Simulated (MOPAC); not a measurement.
# IBr (SMILES BrI) at MNDO

Wanted: a structure relaxation of IBr. 

The calculation is run with MOPAC 23.2.5.

10 further runs of the same task are left out: 10 set aside as unsound or not needed.

**Experimental background.**

From NIST CCCBDB, for the gas: dipole moment 0.74 D.

Active Thermochemical Tables quotes, for the gas at 298.15 K: heat of formation 9.7 kcal/mol.

How close the calculation comes is told below.

## Step 1: Starting point

The species is IBr (2 atoms), meant as a singlet with charge 0. As SMILES, `BrI`. All atoms were displaced at random from a relaxed shape. The run starts from this shape.

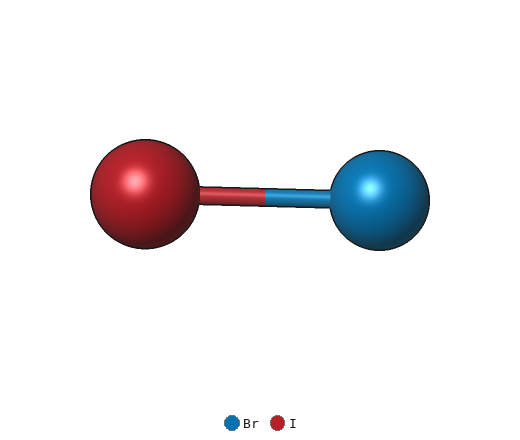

Viewed from a chosen angle; bromine blue, iodine red.

## Step 2: A geometry optimisation at MNDO

mol.mop

```
GRADIENTS EF DISP GNORM=0.01 BONDS CYCLES=300 MNDO THREADS=1 AUX(PRECISION=6)
job BrI
BrI
Br    -0.000979 1     0.000462 1     0.001433 1
I     -0.000325 1     0.011594 1     2.472177 1
```

Command:

```
$ mopac mol.mop
```

mol.out:

```text
MOPAC v23.2.5
MNDO CALCULATION RESULTS

 *  MNDO       - The MNDO Hamiltonian to be used
 *  EF         - USE EF ROUTINE FOR MINIMUM SEARCH
 *  THREADS=1  - MULTI-THREADING NOT USED
 *  CYCLES=    - DO A MAXIMUM OF 300 STEPS
 *  GNORM      - EXIT WHEN GRADIENT NORM DROPS BELOW 0.010
 *  AUX        - OUTPUT AUXILIARY INFORMATION
 *  GRADIENTS  - ALL GRADIENTS TO BE PRINTED
 *  DISP       - PRINT DISPERSION AND HYDROGEN BOND ENERGIES
 *  BONDS      - FINAL BOND-ORDER MATRIX TO BE PRINTED
GRADIENTS EF DISP GNORM=0.01 BONDS CYCLES=300 MNDO THREADS=1 AUX(PRECISION=6)
 job BrI
 BrI
   ATOM   CHEMICAL          X               Y               Z
  NUMBER   SYMBOL      (ANGSTROMS)     (ANGSTROMS)     (ANGSTROMS)

     1      Br         -0.00097900  *   0.00046200  *   0.00143300  *
     2       I         -0.00032500  *   0.01159400  *   2.47217700  *

          CARTESIAN COORDINATES

    NO.       ATOM           X           Y           Z

     1        Br         -0.0010      0.0005      0.0014
     2         I         -0.0003      0.0116      2.4722

           Empirical Formula: Br I  =     2 atoms

      MOLECULAR POINT GROUP   :   C*v

      RHF CALCULATION, NO. OF DOUBLY OCCUPIED LEVELS = 7

          Geometry optimization using EF

          DIAGONAL MATRIX USED AS START HESSIAN

 CYCLE:     1 TIME:   0.008 TIME LEFT:  2.00D  GRAD.:    68.536 HEAT:  10.38671
 CYCLE:     2 TIME:   0.000 TIME LEFT:  2.00D  GRAD.:    14.829 HEAT:  7.332491
 CYCLE:     3 TIME:   0.000 TIME LEFT:  2.00D  GRAD.:     3.365 HEAT:  7.232932
 CYCLE:     4 TIME:   0.000 TIME LEFT:  2.00D  GRAD.:     0.121 HEAT:  7.227183
 CYCLE:     5 TIME:   0.000 TIME LEFT:  2.00D  GRAD.:     0.001 HEAT:  7.227176

     GRADIENT =  0.00097 IS LESS THAN CUTOFF =  0.01000

 -------------------------------------------------------------------------------
 GRADIENTS EF DISP GNORM=0.01 BONDS CYCLES=300 MNDO THREADS=1 AUX(PRECISION=6)
 job BrI
 BrI

     GEOMETRY OPTIMISED USING EIGENVECTOR FOLLOWING (EF).
     SCF FIELD WAS ACHIEVED

                              MNDO CALCULATION

          FINAL HEAT OF FORMATION =          7.22718 KCAL/MOL =      30.23850 KJ/MOL

          TOTAL ENERGY            =     -15894.07552 KCAL/MOL = ELECTRONIC ENERGY + CORE-CORE REPULSION
          ENERGY OF ATOMS         =      15901.30269 KCAL/MOL
                              SUM =          7.22718 KCAL/MOL
          DISPERSION ENERGY       =          0.00000 KCAL/MOL
                              SUM =          7.22718 KCAL/MOL = FINAL HEAT OF FORMATION

          TOTAL ENERGY            =       -689.23235 EV
          ELECTRONIC ENERGY       =       -969.76061 EV
          CORE-CORE REPULSION     =        280.52826 EV
          COSMO AREA              =         95.60 SQUARE ANGSTROMS
          COSMO VOLUME            =         81.86 CUBIC ANGSTROMS

          GRADIENT NORM           =          0.00097          =       0.00069 PER ATOM
          IONIZATION POTENTIAL    =         11.280206 EV
          HOMO LUMO ENERGIES (EV) =        -11.280 -2.456
          NO. OF FILLED LEVELS    =          7
          MOLECULAR WEIGHT        =        206.8085         POINT GROUP:  C*v

          MOLECULAR DIMENSIONS (Angstroms)

            Atom       Atom       Distance
            I     2   Br     1     2.34968
            I     2   Br     1     0.00000
           Br     1    I     2     0.00000

          SCF CALCULATIONS        =          7

          WALL-CLOCK TIME         =      0.023 SECONDS
          COMPUTATION TIME        =      0.013 SECONDS

       FINAL  POINT  AND  DERIVATIVES

   PARAMETER     ATOM    TYPE            VALUE        GRADIENT
      1          1 Br    CARTESIAN X    -0.000972      0.000007  KCAL/ANGSTROM
      2          1 Br    CARTESIAN Y     0.000643      0.000111  KCAL/ANGSTROM
      3          1 Br    CARTESIAN Z     0.061978      0.000677  KCAL/ANGSTROM
      4          2  I    CARTESIAN X    -0.000332     -0.000007  KCAL/ANGSTROM
      5          2  I    CARTESIAN Y     0.011413     -0.000111  KCAL/ANGSTROM
      6          2  I    CARTESIAN Z     2.411632     -0.000677  KCAL/ANGSTROM

   ATOM   CHEMICAL          X               Y               Z
  NUMBER   SYMBOL      (ANGSTROMS)     (ANGSTROMS)     (ANGSTROMS)

     1      Br         -0.00097198  *   0.00064292  *   0.06197839  *
     2       I         -0.00033202  *   0.01141308  *   2.41163161  *

                             CARTESIAN COORDINATES

   1   Br       -0.000971977     0.000642916     0.061978391
   2    I       -0.000332023     0.011413084     2.411631609

           Empirical Formula: Br I  =     2 atoms

      MOLECULAR POINT GROUP   :   C*v

                  EIGENVALUES
 -28.54004 -25.73331 -14.78074 -13.50021 -13.50021 -11.28021 -11.28021  -2.45603

              NET ATOMIC CHARGES AND DIPOLE CONTRIBUTIONS

  ATOM NO.   TYPE          CHARGE      No. of ELECS.   s-Pop       p-Pop
    1         Br          -0.140140        7.1401     1.99304     5.14710
    2          I           0.140140        6.8599     1.97964     4.88022
 DIPOLE           X         Y         Z       TOTAL
 POINT-CHG.     0.000     0.007     1.582     1.582
 HYBRID        -0.000    -0.004    -0.857     0.857
 SUM            0.000     0.003     0.725     0.725

          ATOMIC ORBITAL ELECTRON POPULATIONS

     Atom    s        px        py        pz
    1 Br   1.99304   2.00000   1.99998   1.14712
    2  I   1.97964   2.00000   1.99998   0.88024

          BONDING CONTRIBUTION OF EACH M.O.

  0.2166  0.0003  1.7438  0.0000  0.0000 -0.0000  0.0000 -1.9607

            (VALENCIES)   BOND ORDERS

     1 Br     (0.980)     2  I 0.980

     2  I     (0.980)     1 Br 0.980

 *                    *
 * JOB ENDED NORMALLY *
 *                    *

 TOTAL JOB TIME:             0.02 SECONDS

 == MOPAC DONE ==
```

It took 0.04 s on 1 thread of Arm Neoverse N1, shared host.

The path in brief:

```
step  energy from the first frame kept (eV)  largest force (eV/Å)
   0                                 0.0000                2.1015
   1                                -0.1324                0.4547
   2                                -0.1368                0.1032
   3                                -0.1370                0.0037
   4                                -0.1370                0.0000
```

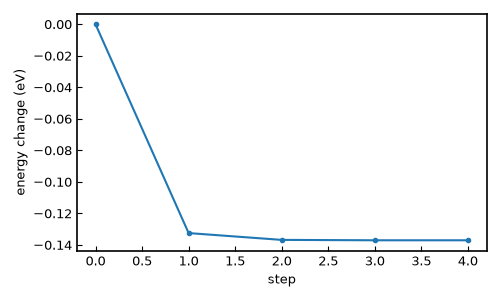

Energy along the run.

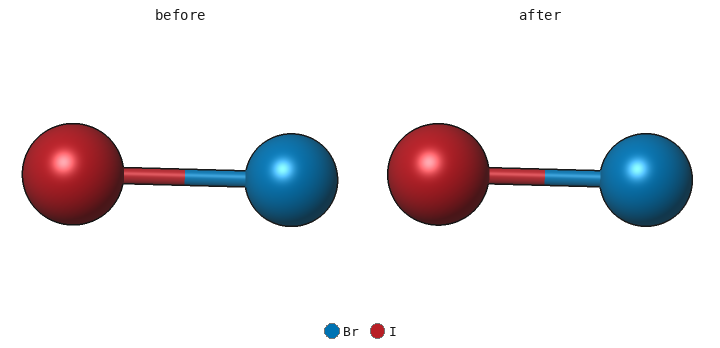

Before and after, at one scale.

After the run. Bond lengths: Br1–I2 2.350 Å.

## Step 3: Outcome

At MNDO:

| quantity | value |
| --- | --- |
| total energy at the end | -25.32882 Eh |
| dipole moment | 0.72 D |
| HOMO energy | -11.28 eV |
| LUMO energy | -2.46 eV |
| HOMO–LUMO gap | 8.82 eV |
| bond length | 2.350 Å |
| heat of formation | 7.2 kcal/mol |

At the final geometry: Bond lengths: Br1–I2 2.350 Å. The optimisation took 4 steps and changed the energy by -0.137 eV. The measured dipole moment is 0.74 D (NIST CCCBDB); the computed value is 0.02 D (2.1 %) too low. The measured heat of formation at 298 K is 9.7 kcal/mol (Active Thermochemical Tables); the method is off by -2.5 kcal/mol.
